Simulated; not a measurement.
# Elastic-constant calculation of TiSe2 (part 1 of 2)

TiSe2 (P-3m1, 3 atoms in the cell), computed with DFT, PBEsol, PAW with the program's default frozen-core files, scalar-relativistic; elastic constants from stresses of strained cells, no spin polarisation.

The structure derives from an entry of the Crystallography Open Database. It belongs to a series of runs on one base structure; here: ions clamped, PAW files. Figures and captions count atoms from 1; the log counts them from 0 in places.

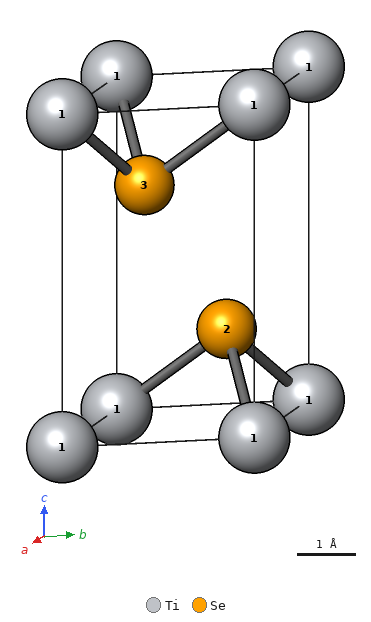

Figure 1. The structure as given in the input (ball-and-stick view of the cell of the calculation, seen slightly off an axis; atoms are numbered from 1 in the order of the input). An atom can appear more than once, as a periodic image. Near neighbours in the periodic cell (some may lie outside the picture): Ti has 6 Se at 2.53 Å; Se has 3 Ti at 2.53 Å.

Key numbers:

| quantity | value |
| --- | --- |
| outcome | converged |
| space group (tolerance 0.01 Å) | P-3m1 (164) |
| electrons treated | 44 |
| free energy | −13325.7587 eV |
| Fermi energy | 10.175 eV |
| pressure | −0.01 GPa |
| largest force (length of the vector) | 0.001 eV/Å |
| hardware | 2 threads of Arm Neoverse V1, 24 GiB of memory available, shared host |
| wall time | 64 s (CPU time 2.1 min) |
| peak memory | 0.63 GiB |

The input:
```yaml
crystal:
  lattice:
    - [3.47182257008, 0.0, 0.0]
    - [-1.73591128504, 3.00668654312, 0.0]
    - [0.0, 0.0, 5.95451787488]
  atoms:
    - { symbol: Ti, position: [0.0, 0.0, 0.0] }
    - { symbol: Se, position: [0.333333333333, 0.666666666667, 0.260056190927] }
    - { symbol: Se, position: [0.666666666667, 0.333333333333, 0.739943809073] }
kpoints:
  mp_grid: { grid: [12, 12, 6] }
scf:
  occupations: { method: fermi_dirac, width: 0.1 }
hamiltonian:
  xc: pbesol
  pseudopotentials: { kind: paw }
elastic:
  mode: clamped_ion
  stencil: two_point
  amplitude: 0.008
```

Launch command:
```bash
dft run input.yaml --threads 2 --pin off --max-ram 5120MiB --backend cpu --events-out ev --progress --plain --runs-dir out
```

Log:
```
Engine: dft, aarch64-unknown-linux-gnu
Pseudopotentials: kind: paw
Pseudopotential: Ti, paw, valence charge 12, recommended cutoff 420 eV (normal), Ti.paw
Pseudopotential: Se, paw, valence charge 16, recommended cutoff 420 eV (normal), Se.paw
Functional definition: PBEsol
  exchange = pbesol_x
  correlation = pbesol_c
Crystal: 3 atoms, lattice volume = 62.157 Å³
Basis set: ecut = 420 eV, 1201 PW (Γ)
Bands: 27, of which v1, the nominal top of the filled ones, is band 22 counted from 1 (21 counted from 0)
Symmetry: 12 space group operations
Space group: P-3m1 (ITA 164), of the structure as read, at distance tolerance 4.0e-5 Å
k-points: 100 of 864
Non-local potential: Ti, projectors of the file, l = 0: 3, l = 1: 2, l = 2: 3, l = 3: 1
Non-local potential: Se, projectors of the file, l = 0: 2, l = 1: 2, l = 2: 3, l = 3: 1
PAW form: soft (Blöchl's): semilocal exchange-correlation on the pseudo side does not see the compensation charge
PAW frozen core: Ti, regenerated for the run's functional, and the local potential with it (the file was generated under x = pbe(κ = 0.804, μ = 0.2195149727645171), c = pbe(β = 0.06672455060314922))
PAW frozen core: Se, regenerated for the run's functional, and the local potential with it (the file was generated under x = pbe(κ = 0.804, μ = 0.2195149727645171), c = pbe(β = 0.06672455060314922))
PAW one-centre angular grid: Ti, 590 points (default); XC on 64 Gauss nodes
PAW one-centre angular grid: Se, 590 points (default); XC on 64 Gauss nodes
Initial density: superposition of atomic densities (neutral atoms: chi_scale 0, normalization atom), corrected by the library's trained network
Initial wavefunctions: pseudopotential atomic-orbital guess
Functional: x = pbesol(κ = 0.804, μ = 0.12345679012345678), c = pbesol(β = 0.046)
SCF iter   1: F=—  HF=-13325.761209 eV  |F-HF|=—  |Δ(HF+E_count)|=         —  Δρ=4.65e-3  dr2=1.76e-2  ethr=1.77e-3  ⟨swp⟩=5.2  Hψ=9773  notcnv=0
preconditioner: auto → LDOS  [metal: Δε(μ)=0.022 eV  Ē_g=7.405 eV  σ=0.100 eV  W_gap=0.06  n_scr=22 (ndim 8)  ℏωp=18.8 eV  f_vac=0.022  D(μ)=0.87/eV (n_scr^D=2)  β→1.0]
SCF iter   2: F=—  HF=-13325.763511 eV  |F-HF|=—  |Δ(HF+E_count)|=   2.30e-3  Δρ=5.70e-3  dr2=3.78e-2  ethr=3.99e-5  ⟨swp⟩=2.0  Hψ=6200  notcnv=0
SCF iter   3: F=—  HF=-13325.758947 eV  |F-HF|=—  |Δ(HF+E_count)|=   4.56e-3  Δρ=1.01e-3  dr2=1.66e-3  ethr=3.99e-5  ⟨swp⟩=2.1  Hψ=3973  notcnv=0
SCF iter   4: F=—  HF=-13325.758753 eV  |F-HF|=—  |Δ(HF+E_count)|=   1.93e-4  Δρ=1.25e-4  dr2=2.27e-5  ethr=3.76e-6  ⟨swp⟩=2.0  Hψ=3257  notcnv=0
SCF iter   5: F=—  HF=-13325.758742 eV  |F-HF|=—  |Δ(HF+E_count)|=   1.17e-5  Δρ=2.59e-5  dr2=4.00e-7  ethr=5.15e-8  ⟨swp⟩=2.0  Hψ=4805  notcnv=0
SCF iter   6: F=—  HF=-13325.758742 eV  |F-HF|=—  |Δ(HF+E_count)|=   1.63e-7  Δρ=1.09e-5  dr2=8.54e-8  ethr=9.09e-10  ⟨swp⟩=2.0  Hψ=4807  notcnv=0
SCF iter   7: F=—  HF=-13325.758742 eV  |F-HF|=—  |Δ(HF+E_count)|=   2.15e-8  Δρ=1.68e-6  dr2=6.46e-10  ethr=1.94e-10  ⟨swp⟩=3.0  Hψ=5542  notcnv=0
SCF iter   8: F=—  HF=-13325.758742 eV  |F-HF|=—  |Δ(HF+E_count)|=  9.48e-10  Δρ=4.54e-7  dr2=5.87e-11  ethr=1.47e-12  ⟨swp⟩=2.0  Hψ=3411  notcnv=0
SCF iter   9: F=—  HF=-13325.758742 eV  |F-HF|=—  |Δ(HF+E_count)|=  8.37e-11  Δρ=4.35e-8  dr2=4.84e-13  ethr=1.33e-13 (applied; sched 1.00e-12)  ⟨swp⟩=2.0  Hψ=3395  notcnv=0
SCF iter  10: F=-13325.758742 eV  HF=-13325.758742 eV  |F-HF|=1.82e-12  |Δ(HF+E_count)|=  1.82e-12  Δρ=3.79e-9  dr2=5.26e-15  ethr=1.00e-12  ⟨swp⟩=4.0  Hψ=8635  notcnv=0
SCF 1 converged in 10 iterations: F = -13325.758742 eV  dr2 = 5.26e-15
  greatest PAW one-centre occupation: 1.000 electrons in one spin orbital (limit 2), on the Se atom at site 2 (counted from 0), in its partial waves of l = 2
Crystal: 3 atoms, lattice volume = 61.660 Å³
Basis set: ecut = 420 eV, 1173 PW (Γ)
Symmetry: 4 space group operations
k-points: 242 of 864
Initial density: handed on by an earlier stage of this run
Initial wavefunctions: those handed on with the density
iter 1 solved again at ethr=2.12e-5 eV; its pass at ethr=3.10e-3 eV (dr2=9.32e-3 eV) is discarded
SCF iter   1: F=—  HF=-13325.757957 eV  |F-HF|=—  |Δ(HF+E_count)|=         —  Δρ=2.33e-3  dr2=9.44e-3  ethr=2.12e-5  ⟨swp⟩=1.4  Hψ=25604  notcnv=0
preconditioner: auto → LDOS  [metal: Δε(μ)=0.026 eV  Ē_g=7.388 eV  σ=0.100 eV  W_gap=0.06  n_scr=22 (ndim 8)  ℏωp=18.9 eV  f_vac=0.020  D(μ)=0.92/eV (n_scr^D=2)  β→1.0]
SCF iter   2: F=—  HF=-13325.759360 eV  |F-HF|=—  |Δ(HF+E_count)|=   1.40e-3  Δρ=3.51e-3  dr2=2.15e-2  ethr=2.12e-5  ⟨swp⟩=2.0  Hψ=9194  notcnv=0  recentre
SCF iter   3: F=—  HF=-13325.756897 eV  |F-HF|=—  |Δ(HF+E_count)|=   2.46e-3  Δρ=3.63e-4  dr2=2.45e-4  ethr=2.12e-5  ⟨swp⟩=2.0  Hψ=8004  notcnv=0
SCF iter   4: F=—  HF=-13325.756869 eV  |F-HF|=—  |Δ(HF+E_count)|=   2.80e-5  Δρ=4.14e-5  dr2=9.43e-7  ethr=5.57e-7  ⟨swp⟩=1.9  Hψ=7316  notcnv=0
SCF iter   5: F=—  HF=-13325.756868 eV  |F-HF|=—  |Δ(HF+E_count)|=   6.56e-7  Δρ=1.15e-5  dr2=6.60e-8  ethr=2.14e-9  ⟨swp⟩=2.3  Hψ=10390  notcnv=0
SCF iter   6: F=—  HF=-13325.756868 eV  |F-HF|=—  |Δ(HF+E_count)|=   2.78e-9  Δρ=2.41e-6  dr2=2.48e-9  ethr=1.50e-10  ⟨swp⟩=2.0  Hψ=8476  notcnv=0
SCF iter   7: F=—  HF=-13325.756868 eV  |F-HF|=—  |Δ(HF+E_count)|=  1.42e-10  Δρ=7.50e-7  dr2=2.36e-10  ethr=5.64e-12  ⟨swp⟩=2.0  Hψ=11637  notcnv=0
SCF iter   8: F=—  HF=-13325.756868 eV  |F-HF|=—  |Δ(HF+E_count)|=  4.00e-11  Δρ=1.74e-7  dr2=7.28e-12  ethr=5.36e-13 (applied; sched 1.00e-12)  ⟨swp⟩=2.1  Hψ=8520  notcnv=0
SCF iter   9: F=—  HF=-13325.756868 eV  |F-HF|=—  |Δ(HF+E_count)|=  3.64e-12  Δρ=2.95e-8  dr2=2.72e-13  ethr=1.65e-14 (applied; sched 1.00e-12)  ⟨swp⟩=2.1  Hψ=8700  notcnv=0
SCF iter  10: F=-13325.756868 eV  HF=-13325.756868 eV  |F-HF|=5.46e-12  |Δ(HF+E_count)|=  1.82e-12  Δρ=6.93e-9  dr2=4.39e-14  ethr=1.00e-12  ⟨swp⟩=4.0  Hψ=20945  notcnv=0
SCF 2 converged in 10 iterations: F = -13325.756868 eV  dr2 = 4.39e-14
Crystal: 3 atoms, lattice volume = 62.655 Å³
Basis set: ecut = 420 eV, 1225 PW (Γ)
iter 1 solved again at ethr=2.21e-8 eV; its pass at ethr=3.10e-3 eV (dr2=9.73e-6 eV) is discarded
SCF iter   1: F=—  HF=-13325.756412 eV  |F-HF|=—  |Δ(HF+E_count)|=         —  Δρ=4.26e-4  dr2=9.65e-6  ethr=2.21e-8  ⟨swp⟩=1.0  Hψ=23740  notcnv=0
preconditioner: auto → LDOS  [metal: Δε(μ)=0.019 eV  Ē_g=7.317 eV  σ=0.100 eV  W_gap=0.05  n_scr=22 (ndim 8)  ℏωp=18.8 eV  f_vac=0.022  D(μ)=0.89/eV (n_scr^D=2)  β→1.0]
SCF iter   2: F=—  HF=-13325.756934 eV  |F-HF|=—  |Δ(HF+E_count)|=   5.22e-4  Δρ=1.04e-4  dr2=1.84e-5  ethr=2.19e-8  ⟨swp⟩=2.0  Hψ=8294  notcnv=0
SCF iter   3: F=—  HF=-13325.756923 eV  |F-HF|=—  |Δ(HF+E_count)|=   1.07e-5  Δρ=5.15e-5  dr2=8.56e-7  ethr=2.19e-8  ⟨swp⟩=2.0  Hψ=8000  notcnv=0
SCF iter   4: F=—  HF=-13325.756930 eV  |F-HF|=—  |Δ(HF+E_count)|=   6.45e-6  Δρ=8.28e-6  dr2=1.42e-8  ethr=1.94e-9  ⟨swp⟩=1.1  Hψ=6569  notcnv=0
SCF iter   5: F=—  HF=-13325.756930 eV  |F-HF|=—  |Δ(HF+E_count)|=   1.66e-7  Δρ=6.27e-7  dr2=1.69e-10  ethr=3.23e-11  ⟨swp⟩=2.4  Hψ=9749  notcnv=0
SCF iter   6: F=—  HF=-13325.756930 eV  |F-HF|=—  |Δ(HF+E_count)|=  7.15e-10  Δρ=1.18e-7  dr2=6.75e-12  ethr=3.84e-13 (applied; sched 1.00e-12)  ⟨swp⟩=2.0  Hψ=11623  notcnv=0
SCF iter   7: F=—  HF=-13325.756930 eV  |F-HF|=—  |Δ(HF+E_count)|=  1.27e-11  Δρ=5.18e-8  dr2=2.29e-12  ethr=1.53e-14 (applied; sched 1.00e-12)  ⟨swp⟩=3.0  Hψ=13020  notcnv=0
SCF iter   8: F=—  HF=-13325.756930 eV  |F-HF|=—  |Δ(HF+E_count)|=  7.28e-12  Δρ=1.31e-8  dr2=1.93e-13  ethr=5.21e-15 (applied; sched 1.00e-12)  ⟨swp⟩=2.0  Hψ=8033  notcnv=0
SCF iter   9: F=-13325.756930 eV  HF=-13325.756930 eV  |F-HF|=7.28e-12  |Δ(HF+E_count)|=    0.00e0  Δρ=1.84e-9  dr2=1.18e-15  ethr=1.00e-12  ⟨swp⟩=4.0  Hψ=19527  notcnv=0
SCF 3 converged in 9 iterations: F = -13325.756930 eV  dr2 = 1.18e-15
Basis set: ecut = 420 eV, 1189 PW (Γ)
iter 1 solved again at ethr=8.31e-6 eV; its pass at ethr=3.10e-3 eV (dr2=3.66e-3 eV) is discarded
SCF iter   1: F=—  HF=-13325.757438 eV  |F-HF|=—  |Δ(HF+E_count)|=         —  Δρ=1.47e-3  dr2=3.81e-3  ethr=8.31e-6  ⟨swp⟩=2.0  Hψ=11490  notcnv=0
preconditioner: auto → LDOS  [metal: Δε(μ)=0.032 eV  Ē_g=7.388 eV  σ=0.100 eV  W_gap=0.08  n_scr=22 (ndim 8)  ℏωp=18.9 eV  f_vac=0.019  D(μ)=0.89/eV (n_scr^D=2)  β→1.0]
SCF iter   2: F=—  HF=-13325.758085 eV  |F-HF|=—  |Δ(HF+E_count)|=   6.47e-4  Δρ=2.25e-3  dr2=9.18e-3  ethr=8.31e-6  ⟨swp⟩=2.0  Hψ=3361  notcnv=0  recentre
SCF iter   3: F=—  HF=-13325.757012 eV  |F-HF|=—  |Δ(HF+E_count)|=   1.07e-3  Δρ=2.60e-4  dr2=1.16e-4  ethr=8.31e-6  ⟨swp⟩=2.0  Hψ=3305  notcnv=0
SCF iter   4: F=—  HF=-13325.756999 eV  |F-HF|=—  |Δ(HF+E_count)|=   1.30e-5  Δρ=2.08e-5  dr2=2.22e-7  ethr=2.64e-7  ⟨swp⟩=1.9  Hψ=3008  notcnv=0
SCF iter   5: F=—  HF=-13325.757001 eV  |F-HF|=—  |Δ(HF+E_count)|=   2.15e-6  Δρ=5.08e-6  dr2=8.04e-9  ethr=5.05e-10  ⟨swp⟩=2.0  Hψ=4826  notcnv=0
SCF iter   6: F=—  HF=-13325.757001 eV  |F-HF|=—  |Δ(HF+E_count)|=   2.89e-9  Δρ=1.23e-6  dr2=6.06e-10  ethr=1.83e-11  ⟨swp⟩=2.0  Hψ=4792  notcnv=0
SCF iter   7: F=—  HF=-13325.757001 eV  |F-HF|=—  |Δ(HF+E_count)|=  2.76e-10  Δρ=3.66e-7  dr2=9.13e-11  ethr=1.38e-12  ⟨swp⟩=2.0  Hψ=3448  notcnv=0
SCF iter   8: F=—  HF=-13325.757001 eV  |F-HF|=—  |Δ(HF+E_count)|=  1.27e-11  Δρ=6.09e-8  dr2=3.16e-12  ethr=2.07e-13 (applied; sched 1.00e-12)  ⟨swp⟩=2.0  Hψ=3405  notcnv=0
SCF iter   9: F=-13325.757001 eV  HF=-13325.757001 eV  |F-HF|=0.00e0  |Δ(HF+E_count)|=  1.82e-12  Δρ=1.58e-8  dr2=9.07e-14  ethr=1.00e-12  ⟨swp⟩=3.0  Hψ=10418  notcnv=0
SCF 4 converged in 9 iterations: F = -13325.757001 eV  dr2 = 9.07e-14
Basis set: ecut = 420 eV, 1215 PW (Γ)
iter 1 solved again at ethr=1.35e-8 eV; its pass at ethr=3.10e-3 eV (dr2=5.93e-6 eV) is discarded
```
